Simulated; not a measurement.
Band-structure calculation, with input and output: HfC

System: HfC (Fm-3m, 2 atoms in the cell).
Method: DFT PBE, spin-orbit coupling, plane waves, PAW.

The structure derives from an entry of the Crystallography Open Database. Figures and captions count atoms from 1; the log counts them from 0 in places.

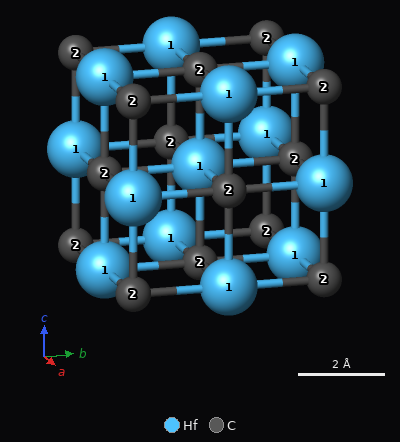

Figure 1. The structure (ball-and-stick view of the cell 4 times as large as that of the calculation, set on its symmetry axes, seen slightly off an axis; atoms are numbered from 1 in the order of the input). An atom can appear more than once, as a periodic image. Near neighbours in the periodic cell (some may lie outside the picture): Hf has 6 C at 2.33 Å; C has 6 Hf at 2.33 Å.

The input:
```yaml
crystal:
  lattice:
    - [0.0, 2.3257467219, 2.3257467219]
    - [2.3257467219, 0.0, 2.3257467219]
    - [2.3257467219, 2.3257467219, 0.0]
  atoms:
    - { symbol: Hf, position: [0.5, 0.5, 0.5] }
    - { symbol: C, position: [0.0, 0.0, 0.0] }
basis:
  ecutwfc: 420
kpoints:
  mp_grid: { grid: [16, 16, 16] }
  band_path:
    path:
      - [[0.0, 0.0, 0.0], [0.5, 0.0, 0.5], [0.625, 0.25, 0.625]]
      - [[0.375, 0.375, 0.75], [0.0, 0.0, 0.0], [0.5, 0.5, 0.5], [0.5, 0.25, 0.75], [0.5, 0.0, 0.5]]
    npoints: 10
hamiltonian:
  xc: pbe
scf:
  occupations: { method: gaussian, width: 0.1 }
output:
  forces: true
  stress: true
  eigenvalues: true
  populations: true
  dos: { projected: true, de: 0.02 }
  bader: false
magnetization:
  noncollinear: true
  spin_orbit: true
```

Command:
```bash
dft run input.yaml --threads 1 --pin off --max-ram 2560MiB --backend cpu --events-out ev --progress --plain --runs-dir out
```

Output:
```
Engine: dft, aarch64-unknown-linux-gnu
Pseudopotentials: kind: paw_fr
Pseudopotential: Hf, paw_fr, valence charge 26, recommended cutoff 420 eV (normal), Hf.paw#standard-fr
Pseudopotential: C, paw_fr, valence charge 4, recommended cutoff 420 eV (normal), C.paw#standard-fr
Functional definition: PBE
  parameter kappa = 0.804
  parameter beta = 0.06672455060314922
  exchange = pbe_x(kappa = kappa, mu = beta*pi^2/3)
  correlation = pbe_c(beta = beta)
non-collinear run that drives no moment, with spin-orbit: no starting moment large enough to seed its density (crystal.atoms[].spin), no starting occupations that ask for one, no magnetisation constraint and no magnetic field, so the semilocal B_xc is pinned to zero
Crystal: 2 atoms, lattice volume = 25.160 Å³
Basis set: ecut = 420 eV, 531 PW (Γ), exchange–correlation on 48×48×48 points (8 copies of the dense FFT grid, shifted against one another)
Bands: 38, of which v1, the nominal top of the filled ones, is band 30 counted from 1 (29 counted from 0)
Symmetry: 48 space group operations + 48 with time reversal
Magnetic group: BNS 225.117 (UNI 1619), of the structure as read, at distance tolerance 2.9e-5 Å
k-points: 145 of 4096
Projection manifold: j_resolved (fully-relativistic pseudo-atomic orbitals)
Non-local potential: Hf, projectors of the file, l = 0: 3, l = 1: 4, l = 2: 4, l = 3: 6
Non-local potential: C, projectors of the file, l = 0: 2, l = 1: 4, l = 2: 2
PAW form: soft (Blöchl's): semilocal exchange-correlation on the pseudo side does not see the compensation charge
PAW one-centre angular grid: Hf, 590 points (default); XC on 64 Gauss nodes
PAW one-centre angular grid: C, 110 points (default); XC on 64 Gauss nodes
Initial density: superposition of atomic densities (chi_scale 0.1, normalization cell, long waves kept (reshape's long-wave potential 0.00 eV rms))
Initial wavefunctions: pseudopotential atomic-orbital guess
Functional: x = pbe(κ = 0.804, μ = 0.2195149727645171), c = pbe(β = 0.06672455060314922)
SCF iter   1: F=—  HF=-15993.410538 eV  |F-HF|=—  |Δ(HF+E_count)|=         —  Δρ=9.23e-2  dr2=2.94e0  dr2_m=0.00e0 (ungated)  ethr=3.10e-3  |M|=0.00e0 ∫|m|=0.00e0 μB  |m|>n=0.0e0 m-floor=0.0e0 τ_xc=0.0e0  β_m=0.30  ⟨swp⟩=5.2  Hψ=11105  notcnv=0  defer=24
preconditioner: auto → Kerker (q_TF=auto, 2.809 Å⁻¹)  [metal: Δε(μ)=0.021 eV  Ē_g=17.717 eV  σ=0.100 eV  W_gap=0.12  n_scr=14 (ndim 8)  ℏωp=39.2 eV  f_vac=0.000  D(μ)=0.23/eV (n_scr^D=0)]
spin=Noncollinear: Kerker preconditioning applied to the charge; magnetization (m_x, m_y, m_z) channels mix plain (no charge-response kernel on spin).
SCF iter   2: F=—  HF=-15992.993412 eV  |F-HF|=—  |Δ(HF+E_count)|=   4.17e-1  Δρ=5.55e-2  dr2=1.01e0  dr2_m=0.00e0 (ungated)  ethr=3.10e-3  |M|=0.00e0 ∫|m|=0.00e0 μB  |m|>n=0.0e0 m-floor=0.0e0 τ_xc=0.0e0  β_m=0.50  ⟨swp⟩=2.0  Hψ=3781  notcnv=0  defer=350
SCF iter   3: F=—  HF=-15992.778825 eV  |F-HF|=—  |Δ(HF+E_count)|=   2.15e-1  Δρ=1.61e-2  dr2=4.02e-2  dr2_m=0.00e0 (ungated)  ethr=3.10e-3  |M|=0.00e0 ∫|m|=0.00e0 μB  |m|>n=0.0e0 m-floor=0.0e0 τ_xc=0.0e0  β_m=0.54  ⟨swp⟩=2.0  Hψ=4005  notcnv=0  defer=346
SCF iter   4: F=—  HF=-15992.776576 eV  |F-HF|=—  |Δ(HF+E_count)|=   2.25e-3  Δρ=8.41e-3  dr2=8.54e-3  dr2_m=0.00e0 (ungated)  ethr=1.34e-4  |M|=0.00e0 ∫|m|=0.00e0 μB  |m|>n=0.0e0 m-floor=0.0e0 τ_xc=0.0e0  β_m=0.65  ⟨swp⟩=2.0  Hψ=5520  notcnv=0  defer=344
SCF iter   5: F=—  HF=-15992.778312 eV  |F-HF|=—  |Δ(HF+E_count)|=   1.74e-3  Δρ=1.97e-3  dr2=4.55e-4  dr2_m=0.00e0 (ungated)  ethr=2.85e-5  |M|=0.00e0 ∫|m|=0.00e0 μB  |m|>n=0.0e0 m-floor=0.0e0 τ_xc=0.0e0  β_m=0.82  ⟨swp⟩=2.1  Hψ=4407  notcnv=0  defer=344
SCF iter   6: F=—  HF=-15992.778169 eV  |F-HF|=—  |Δ(HF+E_count)|=   1.42e-4  Δρ=5.44e-4  dr2=7.75e-5  dr2_m=0.00e0 (ungated)  ethr=1.52e-6  |M|=0.00e0 ∫|m|=0.00e0 μB  |m|>n=0.0e0 m-floor=0.0e0 τ_xc=0.0e0  β_m=0.91  ⟨swp⟩=2.1  Hψ=4235  notcnv=0  defer=344
SCF iter   7: F=—  HF=-15992.778165 eV  |F-HF|=—  |Δ(HF+E_count)|=   4.42e-6  Δρ=1.52e-4  dr2=6.18e-6  dr2_m=0.00e0 (ungated)  ethr=2.58e-7  |M|=0.00e0 ∫|m|=0.00e0 μB  |m|>n=0.0e0 m-floor=0.0e0 τ_xc=0.0e0  β_m=0.96  ⟨swp⟩=2.0  Hψ=4819  notcnv=0  defer=344
SCF iter   8: F=—  HF=-15992.778164 eV  |F-HF|=—  |Δ(HF+E_count)|=   8.11e-7  Δρ=2.76e-5  dr2=1.81e-7  dr2_m=0.00e0 (ungated)  ethr=2.06e-8  |M|=0.00e0 ∫|m|=0.00e0 μB  |m|>n=0.0e0 m-floor=0.0e0 τ_xc=0.0e0  β_m=0.98  ⟨swp⟩=2.1  Hψ=4875  notcnv=0  defer=344
SCF iter   9: F=-15992.778164 eV  HF=-15992.778164 eV  |F-HF|=8.73e-9  |Δ(HF+E_count)|=   2.47e-8  Δρ=6.25e-6  dr2=1.03e-8  dr2_m=0.00e0 (ungated)  ethr=3.33e-10  |M|=0.00e0 ∫|m|=0.00e0 μB  |m|>n=0.0e0 m-floor=0.0e0 τ_xc=0.0e0  ⟨swp⟩=11.0  Hψ=13712  notcnv=0
SCF 1 converged in 9 iterations: F = -15992.778164 eV  dr2 = 1.03e-8
  greatest PAW one-centre occupation: 0.998 electrons in one spin orbital (limit 2), on the Hf atom at site 0 (counted from 0), in its partial waves of l = 0
NSCF: frozen V_eff on 62 k-points
SCF converged after 9 iterations
Magnetization: |M| = 0.0000 μB,  M = (+0.0000, +0.0000, +0.0000) μB
Absolute magnetization: 0.0000 μB (∫|m|)
  site 0: m = (+0.0000, +0.0000, +0.0000) μB, |m| = 0.0000 μB  (R = 0.96 Å)
  site 1: m = (+0.0000, +0.0000, +0.0000) μB, |m| = 0.0000 μB  (R = 0.96 Å)
Free energy (F): -15992.778164 eV
Harris-Foulkes:  -15992.778164 eV  (|F-HF|=8.73e-9)
Internal energy: -15992.776166 eV  (E = F + TS)
E sigma→0 (E₀):  -15992.777165 eV
Entropy (-TS):   -0.001998 eV (-0.999 meV/atom)
Fermi energy:    20.139116 eV
--- Per-component energies (eV) ---
  E_band       = 110.911827
  E_kinetic    = 511.500786
  E_local      = -4988.811067  (includes V_loc(G=0)·N_el)
  E_nonlocal   = -1218.420251
  E_hartree    = 2358.354204
  E_xc         = -348.582367
  E_vxc        = -326.865671  (∫ρ·V_xc dr)
  E_paw        = -7045.066927  (= ΣΔE_a)
  E_vpaw       = 1416.805719  (= ΣTr[D̂ρ^β])
  E_aug_tail   = 0.000006  (compensation charges beyond the density's cutoff)
  E_ewald      = -5261.750550
  E_smearing   = -0.001998  (= −TS)
  E_closure    = 0.000000  (closes the sum)
  Σ components = -15992.778164   (vs F -15992.778164, Δ=0.00e0)
--- Forces (eV/Å), atoms counted from 1 ---
  atom   1  Hf     0.00000000    -0.00000000     0.00000000
  atom   2  C     -0.00000000     0.00000000    -0.00000000
  max |Σ_I F_I| component: 8.13e-29 eV/Å
--- Stress (GPa, compression-positive) ---
       -0.654574      -0.000000      -0.000000
       -0.000000      -0.654574      -0.000000
       -0.000000       0.000000      -0.654574
  P = ⅓ Tr σ = -0.6546 GPa (-6.546 kbar)
--- Band table (eV; the first three rows and the last of 145) ---
  k-point 0: bands = ["-40.9044", "-40.9044", "-15.1058", "-15.1058", "-7.2750", "-7.2750", "-7.2750", "-7.2750", "7.7839", "7.7839", "8.2137", "8.2137", "8.2137", "8.2137", "8.2228", "8.2228", "9.9112", "9.9112", "9.9520", "9.9520", "9.9742", "9.9742", "9.9742", "9.9742", "21.0194", "21.0194", "21.2022", "21.2022", "21.2022", "21.2022", "21.3673", "21.3673", "21.3673", "21.3673", "21.6624", "21.6624", "23.5146", "23.5146"]
  k-point 1: bands = ["-40.9029", "-40.9029", "-15.1119", "-15.1119", "-7.2998", "-7.2998", "-7.2781", "-7.2781", "7.8780", "7.8780", "8.2143", "8.2143", "8.2175", "8.2175", "8.2228", "8.2228", "9.9133", "9.9133", "9.9521", "9.9521", "9.9737", "9.9737", "9.9740", "9.9740", "20.3600", "20.3600", "20.6077", "20.6077", "20.6214", "20.6214", "21.6717", "21.6717", "21.6833", "21.6833", "22.0517", "22.0517", "24.0028", "24.0028"]
  k-point 2: bands = ["-40.8985", "-40.8985", "-15.1291", "-15.1291", "-7.3693", "-7.3693", "-7.2871", "-7.2871", "8.1144", "8.1144", "8.2158", "8.2158", "8.2226", "8.2226", "8.2655", "8.2655", "9.9203", "9.9203", "9.9527", "9.9527", "9.9723", "9.9723", "9.9740", "9.9740", "19.3126", "19.3126", "19.7887", "19.7887", "19.8273", "19.8273", "22.0151", "22.0151", "22.0258", "22.0258", "22.4689", "22.4689", "25.0533", "25.0533"]
  k-point 144: bands = ["-40.8503", "-40.8503", "-15.3109", "-15.3109", "-7.7922", "-7.7922", "-7.6522", "-7.6522", "8.2096", "8.2096", "8.2186", "8.2186", "8.2306", "8.2306", "9.8412", "9.8412", "9.9519", "9.9519", "9.9629", "9.9629", "9.9737", "9.9737", "10.5566", "10.5566", "17.0840", "17.0840", "17.1211", "17.1211", "17.6377", "17.6377", "23.7319", "23.7319", "23.7971", "23.7971", "26.7964", "26.7964", "27.1783", "27.1783"]
--- Löwdin populations: 2 sites ---
  site symbol       q [e]
     0     Hf     25.2365
     1      C      4.7225
  spilling = 0.001368 (of n_electrons = 30.000000)
```

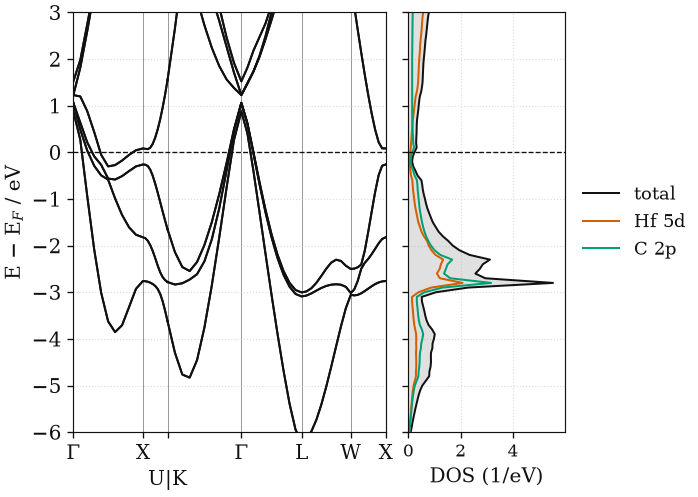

Figure 2. Band structure along Γ–X–U|K–Γ–L–W–X and density of states (projected on Löwdin-orthogonalised atomic shells), with energies from the Fermi level. Bands cross the Fermi level: a metal at this level of theory.

Summary:

| quantity | value |
| --- | --- |
| outcome | converged |
| space group (tolerance 0.01 Å) | Fm-3m (225) |
| electrons treated | 30 |
| free energy | −15992.7782 eV |
| Fermi energy | 20.139 eV |
| gap on the k-point mesh | none (metallic) |
| net moment of the cell | 0.00 μB |
| integrated absolute moment | 0.00 μB |
| pressure | −0.65 GPa |
| largest force (length of the vector) | under 0.001 eV/Å |
| hardware | 1 thread of Arm Neoverse V2, 24 GiB of memory available, shared host |
| wall time | 33 s |
| peak memory | 0.54 GiB |
